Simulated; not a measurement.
# Quasi-harmonic thermodynamics of CaS (Oldhamite, Fm-3m), part 2 of 2

Wanted: α(T), C_P(T) and B(T) of CaS (Oldhamite) in the quasi-harmonic approximation.

Measurements to reproduce:
- heat capacity C_P per formula unit 47.4 J/mol/K near room temperature (given in “High-Throughput Prediction of Finite-Temperature Properties using the Quasi-Harmonic Approximation”, 2016, arXiv:1603.06924)

DFT PBE, scalar-relativistic, plane waves, PAW (the session's first sound run).

So far. Step 2 (Probe on a coarse mesh): The start is under 0.80 GPa at this level and looks like an insulator or semiconductor on this mesh. Step 4 (Tight relaxation): The residual pressure is -0.0084 GPa, small enough for phonons. The relaxed cell has a = 5.712 Å (conventional setting).

The database entry behind the starting cell differs from later determinations by our own check (0.1 to 0.3 % short, probably kX units), so it need not match the best structure at ambient conditions.

In doubt: the dispersion correction can have small steps in the geometry for these elements (step 6), which bears on fits and elastic values.

### Step 5. A new level, relaxed again

The functional, the potentials or the cutoff change, so the crystal is relaxed again at the new setting.

This step: DFT PBE+D3(BJ), scalar-relativistic, plane waves, PAW.

The input, input.yaml:

```yaml
crystal:
  lattice:
    - [0.0, 2.8560321303, 2.8560321303]
    - [2.8560321303, 0.0, 2.8560321303]
    - [2.8560321303, 2.8560321303, 0.0]
  atoms:
    - { symbol: Ca, position: [0.0, 0.0, 0.0] }
    - { symbol: S, position: [0.5, 0.5, 0.5] }
kpoints:
  mp_grid: { grid: [8, 8, 8] }
hamiltonian:
  xc: pbe
  dispersion: d3bj
scf:
  occupations: { method: fixed }
output:
  forces: true
  stress: true
  eigenvalues: true
relax:
  adjacent_minimum: "off"
  f_tol: 0.001
  max_steps: 60
  cell: { stress_tol: 0.01 }
```

Started as:

```sh
> dft run input.yaml --threads 4 --pin off --max-ram 16384MiB --backend cpu --events-out ev --progress --plain --runs-dir out
```

Numbers of over 12 decimals in the logs are rounded to 6 here.

The program printed:

```text
[...]
Crystal: 2 atoms, lattice volume = 46.593 Å³
Basis set: ecut = 420 eV, 941 PW (Γ), exchange–correlation on 54×54×54 points (8 copies of the dense FFT grid, shifted against one another)
Bands: 12, of which v1, the nominal top of the filled ones, is band 8 counted from 1 (7 counted from 0)
Symmetry: 48 space group operations
[...]
k-points: 29 of 512
[...]
SCF iter   1: F=—  HF=-2723.925404 eV  |F-HF|=—  |Δ(HF+E_count)|=         —  Δρ=3.90e-4  dr2=4.50e-5  ethr=1.77e-3  ⟨swp⟩=4.5  Hψ=1972  notcnv=0  defer=18
[...]
SCF iter   6: F=-2723.925256 eV  HF=-2723.925256 eV  |F-HF|=1.22e-8  |Δ(HF+E_count)|=   3.61e-8  Δρ=5.11e-6  dr2=1.75e-8  ethr=6.25e-10  ⟨swp⟩=7.4  Hψ=2025  notcnv=0
SCF 1 converged in 6 iterations: F = -2723.925256 eV  dr2 = 1.75e-8
[...]
relax step   1: F+E_penalty+E_count = -2723.92525624 eV  Δ(F+E_penalty+E_count) = +0.000e0 eV  max|allowed force component| = 2.090e-29 eV/Å  Δτ_max = 0.0000 Å  P = -2.352 GPa  Ω = 46.593 Å³  (6 SCF iters, dr2 threshold 1.00e-7 eV, accepted)
Crystal: 2 atoms, lattice volume = 43.757 Å³
Basis set: ecut = 420 eV, 869 PW (Γ), exchange–correlation on 54×54×54 points (8 copies of the dense FFT grid, shifted against one another)
[...]
SCF iter   5: F=-2723.935619 eV  HF=-2723.935619 eV  |F-HF|=8.85e-8  |Δ(HF+E_count)|=   2.45e-6  Δρ=2.22e-5  dr2=9.90e-8  ethr=1.25e-9  ⟨swp⟩=5.7  Hψ=2300  notcnv=0
SCF 2 converged in 5 iterations: F = -2723.935619 eV  dr2 = 9.90e-8
relax step   2: F+E_penalty+E_count = -2723.93561946 eV  Δ(F+E_penalty+E_count) = -1.036e-2 eV  max|allowed force component| = 1.775e-30 eV/Å  Δτ_max = 0.0000 Å  P = +1.395 GPa  Ω = 43.757 Å³  energy of the carried Pulay correction = +9.747e-5 eV  (5 SCF iters, dr2 threshold 2.00e-7 eV, accepted)
Crystal: 2 atoms, lattice volume = 44.771 Å³
Basis set: ecut = 420 eV, 893 PW (Γ), exchange–correlation on 54×54×54 points (8 copies of the dense FFT grid, shifted against one another)
[...]
SCF iter   5: F=-2723.939632 eV  HF=-2723.939632 eV  |F-HF|=1.35e-8  |Δ(HF+E_count)|=   3.49e-7  Δρ=8.46e-6  dr2=1.46e-8  ethr=1.25e-9  ⟨swp⟩=6.3  Hψ=2001  notcnv=0
SCF 3 converged in 5 iterations: F = -2723.939632 eV  dr2 = 1.46e-8
relax step   3: F+E_penalty+E_count = -2723.93963230 eV  Δ(F+E_penalty+E_count) = -4.013e-3 eV  max|allowed force component| = 2.991e-30 eV/Å  Δτ_max = 0.0000 Å  P = -0.087 GPa  Ω = 44.771 Å³  energy of the carried Pulay correction = +6.191e-5 eV  (5 SCF iters, dr2 threshold 2.00e-7 eV, accepted)
[...]
relax step   4: F+E_penalty+E_count = -2723.93965161 eV  Δ(F+E_penalty+E_count) = -1.931e-5 eV  max|allowed force component| = 1.693e-30 eV/Å  Δτ_max = 0.0000 Å  P = -0.003 GPa  Ω = 44.710 Å³  energy of the carried Pulay correction = +6.403e-5 eV  (4 SCF iters, dr2 threshold 1.91e-8 eV, accepted)
[...]
SCF iter   7: F=-2723.939592 eV  HF=-2723.939592 eV  |F-HF|=9.09e-13  |Δ(HF+E_count)|=  4.55e-13  Δρ=2.24e-8  dr2=3.19e-13  ethr=1.00e-12  ⟨swp⟩=7.1  Hψ=1975  notcnv=0
SCF 5 converged in 7 iterations: F = -2723.939592 eV  dr2 = 3.19e-13
relax step   5: F+E_penalty+E_count = -2723.93959207 eV  Δ(F+E_penalty+E_count) = +5.955e-5 eV  max|allowed force component| = 2.334e-30 eV/Å  Δτ_max = 0.0000 Å  P = -0.003 GPa  Ω = 44.710 Å³  stress off target by 3.20e-3 GPa  SCF on the basis re-selected at this cell (its energy is not comparable with the rows above)  (7 SCF iters)
basis re-selected at this cell: Δ(F+E_penalty+E_count) = +5.955e-5 eV, ΔP = -0.000 GPa vs the last step (what re-selecting the basis moved, of the pressure what is left beyond the Pulay correction that the steps carried, after the strain that the cell walked since its last selection, with what the two solves' SCF thresholds leave and, on support functions, any second-order correction that the steps lacked; it is no m [...]
SCF converged after 7 iterations
Free energy (F): -2723.939592 eV
[...]
Internal energy: -2723.939592 eV  (E = F + TS)
E sigma→0 (E₀):  -2723.939592 eV
Fermi energy:    6.308643 eV
[...]
--- Stress (GPa, compression-positive) ---
       -0.003204      -0.000000      -0.000000
       -0.000000      -0.003204      -0.000000
       -0.000000      -0.000000      -0.003204
  P = ⅓ Tr σ = -0.0032 GPa (-0.032 kbar)
--- Band table (eV; the first three rows and the last of 29) ---
  k-point 0: bands = [... 4 lower, -5.1192, 6.3086, 6.3086, 6.3086, 10.4656, 10.4656, 10.4656, 10.6690]
  k-point 1: bands = [... 4 lower, -5.0030, 5.6303, 6.0692, 6.0692, 10.4870, 10.7035, 10.7035, 11.4290]
  k-point 2: bands = [... 4 lower, -4.7078, 4.4281, 5.6017, 5.6017, 10.6209, 11.3069, 11.3069, 12.5778]
  k-point 28: bands = [... 4 lower, -4.3310, 4.4692, 4.4692, 4.6973, 11.1664, 11.1664, 12.4000, 12.8687]
--- Relaxed structure (4 steps of the walk, 4 accepted, 1 SCFs on fresh bases) ---
[...]
cell:  # Å, volume = 44.7101 Å³
    - [0, 2.817032, 2.817032]
    - [2.817032, 0, 2.817032]
    - [2.817032, 2.817032, 0]
  atoms:
    - { symbol: Ca, position: [0, 0, 0] }
    - { symbol: S, position: [0.5, 0.5, 0.5] }
```

Elapsed: 2 s, on 4 threads of Arm Neoverse V1, shared host; peak memory 0.3 GiB; 6.5 s of CPU time.

Step by step:

| step | energy less that of the first step (eV) | largest force component (eV/Å) | pressure (GPa) | volume (Å³) |
| --- | --- | --- | --- | --- |
| 1 | 0.0000 | 0.0000 | -2.35 | 46.59 |
| 2 | -0.0104 | 0.0000 | 1.40 | 43.76 |
| 3 | -0.0144 | 0.0000 | -0.09 | 44.77 |
| 4 | -0.0144 | 0.0000 | 0.00 | 44.71 |
| 5* | -0.0143 | 0.0000 | 0.00 | 44.71 |

Relaxation steps marked * repeat the geometry before them on a plane-wave basis chosen anew for their cell, so energy and pressure can jump there.

The run keeps the 48 symmetry operations that it works with, so distortions that break them were not tested.

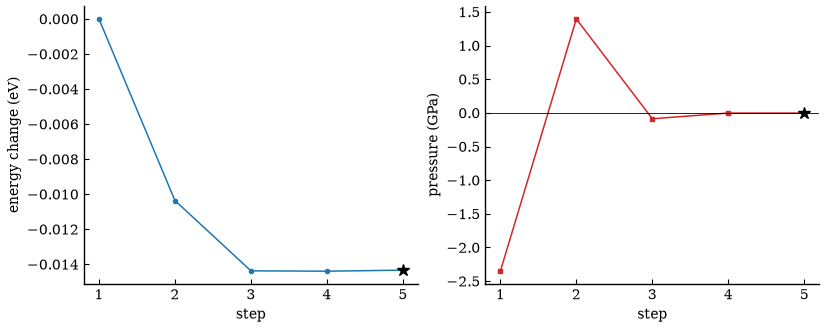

Energy and pressure along the relaxation. Stars mark steps on a basis chosen anew.

| conventional cell, symmetrised | before | after | change |
| --- | --- | --- | --- |
| a (Å) | 5.712 | 5.634 | -1.4 % |
| b (Å) | 5.712 | 5.634 | -1.4 % |
| c (Å) | 5.712 | 5.634 | -1.4 % |
| volume (Å³/atom) | 23.30 | 22.36 | -4.0 % |

Final coordinates:

```xyz
2
Lattice="0.0000 2.8170 2.8170 2.8170 0.0000 2.8170 2.8170 2.8170 0.0000" Properties=species:S:1:pos:R:3 pbc="T T T"
Ca    0.0000    0.0000    0.0000
S     2.8170    2.8170    2.8170
```

This step gave:

| Quantity | Value |
| --- | --- |
| pressure | -0.003204 GPa |
| gap on the k-mesh | 2.286 eV |
| volume per atom | 22.36 Å³ |

The residual pressure is -0.0032 GPa, small enough for phonons.

### Step 6. Phonons on strained cells

Thermal expansion follows from how the free energy of the vibrations (and of the electrons in a metal) changes with strain, so the program makes strained cells, their phonons and a fit in one run.

input.yaml, the sections that differ from step 5:

```yaml
crystal:
  lattice:
    - [0.0, 2.8170319609, 2.8170319609]
    - [2.8170319609, 0.0, 2.8170319609]
    - [2.8170319609, 2.8170319609, 0.0]
  atoms:
    - { symbol: Ca, position: [0.0, 0.0, 0.0] }
    - { symbol: S, position: [0.5, 0.5, 0.5] }
output:
  eigenvalues: true
phonons:
  method: dfpt
  qmesh: [4, 4, 4]
  temperatures: { t_max: 800.0, t_step: 50 }
  thermal_expansion: {}
# kpoints, hamiltonian, scf: as in step 5
# relax: removed
```

The program printed:

```text
[...]
Crystal: 2 atoms, lattice volume = 44.710 Å³
Basis set: ecut = 487.2 eV, 1067 PW (Γ), exchange–correlation on 60×60×60 points (8 copies of the dense FFT grid, shifted against one another)
Bands: 12, of which v1, the nominal top of the filled ones, is band 8 counted from 1 (7 counted from 0)
Symmetry: 48 space group operations
[...]
k-points: 29 of 512
[...]
SCF iter   1: F=—  HF=-2723.940248 eV  |F-HF|=—  |Δ(HF+E_count)|=         —  Δρ=3.78e-4  dr2=2.95e-5  ethr=1.77e-3  ⟨swp⟩=4.6  Hψ=1978  notcnv=0  defer=19
[...]
SCF iter  10: F=-2723.939872 eV  HF=-2723.939872 eV  |F-HF|=0.00e0  |Δ(HF+E_count)|=  2.64e-11  Δρ=4.29e-9  dr2=1.27e-14  ethr=1.00e-12  ⟨swp⟩=7.3  Hψ=2045  notcnv=0
SCF 1 converged in 10 iterations: F = -2723.939872 eV  dr2 = 1.27e-14
[...]
relax step   1: F+E_penalty+E_count = -2723.93987243 eV  Δ(F+E_penalty+E_count) = +0.000e0 eV  max|allowed force component| = 6.212e-30 eV/Å  Δτ_max = 0.0000 Å  (10 SCF iters, accepted)
SCF converged after 10 iterations
Free energy (F): -2723.939872 eV
[...]
Internal energy: -2723.939872 eV  (E = F + TS)
E sigma→0 (E₀):  -2723.939872 eV
Fermi energy:    6.308664 eV
[...]
--- Stress (GPa, compression-positive) ---
       -0.002891       0.000000       0.000000
       -0.000000      -0.002891      -0.000000
       -0.000000       0.000000      -0.002891
  P = ⅓ Tr σ = -0.0029 GPa (-0.029 kbar)
--- Band table (eV; the first three rows and the last of 29) ---
  k-point 0: bands = [... 4 lower, -5.1192, 6.3087, 6.3087, 6.3087, 10.4656, 10.4656, 10.4656, 10.6690]
  k-point 1: bands = [... 4 lower, -5.0030, 5.6304, 6.0692, 6.0692, 10.4870, 10.7035, 10.7035, 11.4290]
  k-point 2: bands = [... 4 lower, -4.7078, 4.4281, 5.6017, 5.6017, 10.6209, 11.3069, 11.3069, 12.5778]
  k-point 28: bands = [... 4 lower, -4.3310, 4.4693, 4.4693, 4.6974, 11.1664, 11.1664, 12.3999, 12.8686]
── thermal expansion: 3 new cells, 3 in all ──
thermal expansion: variable-cell relaxation of cell 1
thermal expansion: relaxation of cell 1
thermal expansion: relaxation of cell 2
thermal expansion: relaxation of cell 3
── thermal expansion: 2 new cells, 5 in all ──
thermal expansion: relaxation of cell 4
thermal expansion: lower-state search of cell 4
thermal expansion: phonons of cell 4
thermal expansion: relaxation of cell 5
thermal expansion: phonons of cell 5
── thermal expansion: 5 new cells, 10 in all ──
thermal expansion: relaxation of cell 6
thermal expansion: relaxation of cell 7
thermal expansion: relaxation of cell 8
thermal expansion: relaxation of cell 9
thermal expansion: relaxation of cell 10
thermal expansion: phonons of cell 6
thermal expansion: phonons of cell 7
--- Relaxed structure (1 steps of the walk, 1 accepted, 0 SCFs on fresh bases) ---
  F+E_penalty+E_count = -2723.93987243 eV   max|allowed force component| = 6.212e-30 eV/Å
  atoms:
    - { symbol: Ca, position: [0.0, 0.0, 0.0] }
    - { symbol: S, position: [0.5, 0.5, 0.5] }
--- Thermal expansion: 10 cells in 3 rounds, 0 GPa ---
  no lower state was reached at cell 4
  without vibrations: a 3.98382, b 3.98382, c 3.98382 Å, V 44.7080 Å³, B 62.01 GPa
  at 0 K: a 3.99256, b 3.99256, c 3.99256 Å, V 45.0029 Å³, B 60.91 GPa
  zero-point expansion: a +0.219, b +0.219, c +0.219, V +0.660 %
      T/K        a/Å        b/Å        c/Å       V/Å³ | expansion of a, b, c, V (1e-6/K)   | that of V in the mean from 25 °C | C_P, C_V (J/mol K of the cell) | B_T, B_S (GPa)
     0.00    3.99256    3.99256    3.99256    45.0029 |    0.00    0.00    0.00    0.00 |   25.43 |     0.000     0.000 |    60.91    60.91
   100.00    3.99354    3.99354    3.99354    45.0358 |    7.08    7.08    7.08   21.24 |   34.60 |    26.299    26.225 |    60.55    60.72
   200.00    3.99758    3.99758    3.99758    45.1727 |   12.11   12.11   12.11   36.33 |   39.10 |    42.108    41.681 |    59.46    60.07
   298.15    4.00271    4.00271    4.00271    45.3467 |   13.78   13.78   13.78   41.34 |       - |    46.771    45.960 |    58.27    59.30
   350.00    4.00562    4.00562    4.00562    45.4460 |   14.30   14.30   14.30   42.90 |   42.20 |    48.023    47.007 |    57.63    58.87
   450.00    4.01151    4.01151    4.01151    45.6467 |   15.04   15.04   15.04   45.12 |   43.56 |    49.555    48.136 |    56.35    58.01
   550.00    4.01767    4.01767    4.01767    45.8573 |   15.64   15.64   15.64   46.93 |   44.71 |    50.561    48.720 |    55.04    57.12
   650.00    4.02408    4.02408    4.02408    46.0769 |   16.20   16.20   16.20   48.60 |   45.76 |    51.346    49.059 |    53.70    56.20
   750.00    4.03071    4.03071    4.03071    46.3052 |   16.75   16.75   16.75   50.26 |   46.78 |    52.036    49.272 |    52.33    55.27
   800.00    4.03412    4.03412    4.03412    46.4227 |   17.04   17.04   17.04   51.11 |   47.28 |    52.365    49.349 |    51.63    54.79
  the static fit leaves 0.000 meV an atom of the energies and, of the stresses, 0.000 GPa of each cell's largest along a strain (root mean squares over the cells), whose Pulay part it has at -0.003 GPa
  vibrations' free energy: its fit passes through its cells
  the electrons' free energy at temperature is not in it: every band gap is over 0.83 eV
  free energies summed between the sampled wave vectors
  estimated error of the fitted expansion in any direction: up to 0.027e-6/K, at 800 K, with few degrees of freedom (an estimate, not a bound: it was exceeded on models of known expansion)
  the energies and the vibrations are of d3bj (s6 = 1.0, s8 = 0.7875, a1 = 0.4289, a2_bohr = 4.4407) at the weights and the pressure of the crystal at rest
  by sums over the sampled wave vectors an expansion of the volume parts by up to 0.23e-6/K
  by a static energy of one degree less an expansion of the volume parts by up to 0.05e-6/K
  band gaps on the cells' k-points are 2.210 to 2.449 eV
```

The job ended after 6.8 min (4 threads; peak memory 1.1 GiB; 27 min of CPU time).

This step gave:

| Quantity | Value |
| --- | --- |
| pressure | -0.002891 GPa |
| volume expansion coefficient at 298 K | 41.34 1e-6/K |
| C_P at 298 K | 23.39 J/mol-atom/K |
| entropy at 298 K | 28.07 J/mol-atom/K |
| isothermal bulk modulus at 298 K | 58.27 GPa |
| Grüneisen parameter at 298 K | 1.431 |
| volume at 298 K | 22.67 Å³/atom |
| principal linear expansion coefficients at 298 K | 13.78, 13.78, 13.78 1e-6/K |

Strained cells of the study; zero-point energy where phonons were solved; the pressures are stresses at a fixed cutoff and can carry an offset from the finite basis. Expansion cells, by row:

| cell | \|a\| (Å) | \|b\| (Å) | \|c\| (Å) | V (Å³/atom) | E - E_lowest (meV/atom) | pressure, compression positive (GPa) | gap (eV) | zero-point energy (meV/atom) |
| --- | --- | --- | --- | --- | --- | --- | --- | --- |
| 1 | 3.984 | 3.984 | 3.984 | 22.36 | 0 | -0.006 | 2.286 | - |
| 2 | 4.016 | 4.016 | 4.016 | 22.9 | 2.44 | -1.417 | 2.343 | - |
| 3 | 3.952 | 3.952 | 3.952 | 21.83 | 2.504 | 1.551 | 2.225 | - |
| 4 | 3.984 | 3.984 | 3.984 | 22.36 | 0 | -0.016 | 2.287 | 37.95 |
| 5 | 4.004 | 4.004 | 4.004 | 22.7 | 0.984 | -0.915 | 2.323 | 37.1 |
| 6 | 4.029 | 4.029 | 4.029 | 23.12 | 4.749 | -1.943 | 2.365 | 36.07 |
| 7 | 4.051 | 4.051 | 4.051 | 23.5 | 10.52 | -2.809 | 2.401 | 35.14 |
| 8 | 3.945 | 3.945 | 3.945 | 21.7 | 3.903 | 1.956 | 2.21 | - |
| 9 | 3.964 | 3.964 | 3.964 | 22.03 | 0.953 | 0.94 | 2.249 | - |
| 10 | 4.083 | 4.083 | 4.083 | 24.07 | 22.54 | -3.947 | 2.449 | - |

Quasi-harmonic; a, b, c are the run's own cell vectors. Expansion, by row:

| T (K) | a (Å) | b (Å) | c (Å) | alpha (deg) | beta (deg) | gamma (deg) | cell volume (Å³/cell) | alpha_a (1e-6/K) | alpha_b (1e-6/K) | alpha_c (1e-6/K) | alpha_V (1e-6/K) | C_P (J/mol-atom/K) | C_V (J/mol-atom/K) | S (J/mol-atom/K) | B_T (GPa) | B_S (GPa) | Grueneisen | extrapolation | fit error (1e-6/K) |
| --- | --- | --- | --- | --- | --- | --- | --- | --- | --- | --- | --- | --- | --- | --- | --- | --- | --- | --- | --- |
| 0 | 3.993 | 3.993 | 3.993 | 60 | 60 | 60 | 45 | 0 | 0 | 0 | 0 | 0 | 0 | 0 | 60.91 | 60.91 | - | 0 | 0 |
| 50 | 3.993 | 3.993 | 3.993 | 60 | 60 | 60 | 45.01 | 1.72 | 1.72 | 1.72 | 5.17 | 3.888 | 3.887 | 1.309 | 60.87 | 60.89 | 1.097 | 0 | 0 |
| 100 | 3.994 | 3.994 | 3.994 | 60 | 60 | 60 | 45.04 | 7.08 | 7.08 | 7.08 | 21.24 | 13.15 | 13.11 | 7.001 | 60.55 | 60.72 | 1.33 | 0 | 0 |
| 150 | 3.995 | 3.995 | 3.995 | 60 | 60 | 60 | 45.1 | 10.37 | 10.37 | 10.37 | 31.12 | 18.41 | 18.29 | 13.45 | 60.04 | 60.43 | 1.387 | 0 | 0 |
| 200 | 3.998 | 3.998 | 3.998 | 60 | 60 | 60 | 45.17 | 12.11 | 12.11 | 12.11 | 36.33 | 21.05 | 20.84 | 19.15 | 59.46 | 60.07 | 1.41 | 0 | 0.01 |
| 250 | 4 | 4 | 4 | 60 | 60 | 60 | 45.26 | 13.13 | 13.13 | 13.13 | 39.38 | 22.52 | 22.21 | 24.02 | 58.86 | 59.69 | 1.423 | 0 | 0.01 |
| 298.1 | 4.003 | 4.003 | 4.003 | 60 | 60 | 60 | 45.35 | 13.78 | 13.78 | 13.78 | 41.34 | 23.39 | 22.98 | 28.07 | 58.27 | 59.3 | 1.432 | 0 | 0.01 |
| 300 | 4.003 | 4.003 | 4.003 | 60 | 60 | 60 | 45.35 | 13.8 | 13.8 | 13.8 | 41.41 | 23.41 | 23 | 28.21 | 58.25 | 59.29 | 1.432 | 0 | 0.01 |
| 350 | 4.006 | 4.006 | 4.006 | 60 | 60 | 60 | 45.45 | 14.3 | 14.3 | 14.3 | 42.9 | 24.01 | 23.5 | 31.87 | 57.63 | 58.87 | 1.439 | 0 | 0.01 |
| 400 | 4.009 | 4.009 | 4.009 | 60 | 60 | 60 | 45.55 | 14.7 | 14.7 | 14.7 | 44.09 | 24.44 | 23.84 | 35.1 | 56.99 | 58.44 | 1.446 | 0 | 0.01 |
| 450 | 4.012 | 4.012 | 4.012 | 60 | 60 | 60 | 45.65 | 15.04 | 15.04 | 15.04 | 45.12 | 24.78 | 24.07 | 38 | 56.35 | 58.01 | 1.452 | 0 | 0.01 |
| 500 | 4.015 | 4.015 | 4.015 | 60 | 60 | 60 | 45.75 | 15.35 | 15.35 | 15.35 | 46.05 | 25.05 | 24.23 | 40.63 | 55.7 | 57.57 | 1.458 | 0 | 0.01 |
| 550 | 4.018 | 4.018 | 4.018 | 60 | 60 | 60 | 45.86 | 15.64 | 15.64 | 15.64 | 46.93 | 25.28 | 24.36 | 43.02 | 55.04 | 57.12 | 1.464 | 0 | 0.01 |
| 600 | 4.021 | 4.021 | 4.021 | 60 | 60 | 60 | 45.97 | 15.92 | 15.92 | 15.92 | 47.77 | 25.49 | 24.45 | 45.23 | 54.37 | 56.66 | 1.47 | 0 | 0.01 |
| 650 | 4.024 | 4.024 | 4.024 | 60 | 60 | 60 | 46.08 | 16.2 | 16.2 | 16.2 | 48.6 | 25.67 | 24.53 | 47.28 | 53.7 | 56.2 | 1.476 | 0 | 0.01 |
| 700 | 4.027 | 4.027 | 4.027 | 60 | 60 | 60 | 46.19 | 16.47 | 16.47 | 16.47 | 49.42 | 25.85 | 24.59 | 49.19 | 53.02 | 55.74 | 1.482 | 0 | 0.01 |
| 750 | 4.031 | 4.031 | 4.031 | 60 | 60 | 60 | 46.31 | 16.75 | 16.75 | 16.75 | 50.26 | 26.02 | 24.64 | 50.98 | 52.33 | 55.27 | 1.488 | 0 | 0.02 |
| 800 | 4.034 | 4.034 | 4.034 | 60 | 60 | 60 | 46.42 | 17.04 | 17.04 | 17.04 | 51.11 | 26.18 | 24.68 | 52.66 | 51.63 | 54.79 | 1.495 | 0 | 0.03 |

The expansion coefficient by temperature; values in 1e-6/K:

| temperature (K) | volume | principal 1 |
| --- | --- | --- |
| 0 | 0 | 0 |
| 50 | 5.17 | 1.72 |
| 100 | 21.2 | 7.08 |
| 150 | 31.1 | 10.4 |
| 200 | 36.3 | 12.1 |
| 250 | 39.4 | 13.1 |
| 298 | 41.3 | 13.8 |
| 300 | 41.4 | 13.8 |
| 350 | 42.9 | 14.3 |
| 400 | 44.1 | 14.7 |
| 450 | 45.1 | 15.0 |
| 500 | 46.0 | 15.3 |
| 550 | 46.9 | 15.6 |
| 600 | 47.8 | 15.9 |
| 650 | 48.6 | 16.2 |
| 700 | 49.4 | 16.5 |
| 750 | 50.3 | 16.8 |
| 800 | 51.1 | 17.0 |

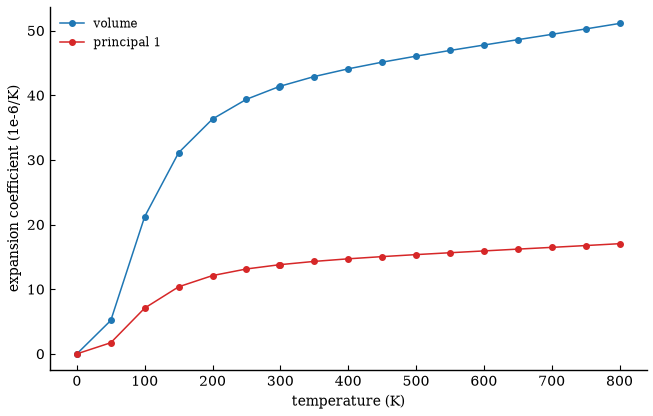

Expansion coefficient against temperature.

At 298 K the volume expansion is 41.3 × 10⁻⁶/K and B_T is 58.3 GPa. The program raised the cutoff to 487.2 eV by itself: with no cutoff typed, the study takes about 1.16 times the default for its relaxations and scales it with the volume for the phonons.

### Step 7. Summary of results

- settings of these figures: PBE+D3(BJ), 487.2 eV, k 8×8×8, q 4×4×4
- volume expansion coefficient at 298 K: 41.34 1e-6/K
- C_P at 298 K: 23.39 J/mol-atom/K
- entropy at 298 K: 28.07 J/mol-atom/K
- isothermal bulk modulus at 298 K: 58.27 GPa
- Grüneisen parameter at 298 K: 1.431
- volume at 298 K: 22.67 Å³/atom
- principal linear expansion coefficients at 298 K: 13.78, 13.78, 13.78 1e-6/K

In words: Near room temperature CaS (Oldhamite) expands by 41.3 × 10⁻⁶/K in volume by PBE+D3(BJ), with C_P = 23.4 J/(mol K) per mole of atoms and B_T = 58.3 GPa. C_P at room temperature is 94 % of the classical 3R an atom. A measured heat capacity per formula unit near room temperature is 47.4 J/mol/K (arXiv:1603.06924); the calculated 46.8 J/mol/K differs by -1 %. The dispersion term is taken with its C6 weights frozen at the crystal at rest, in the force constants and, in the expansion study, in the energies too.

[Logs are printed without paths, hosts, clocks, repeated set-up lines and the standing remarks that a program may print on its own settings, such as how far it seeks lower states.]

[Hosts, paths, dates, database ids (printed as entryN), source tags and the programs' standing remarks are cut or masked in the printed files.]

[A step with changed settings may run another functional than the one named; its input shows which.]
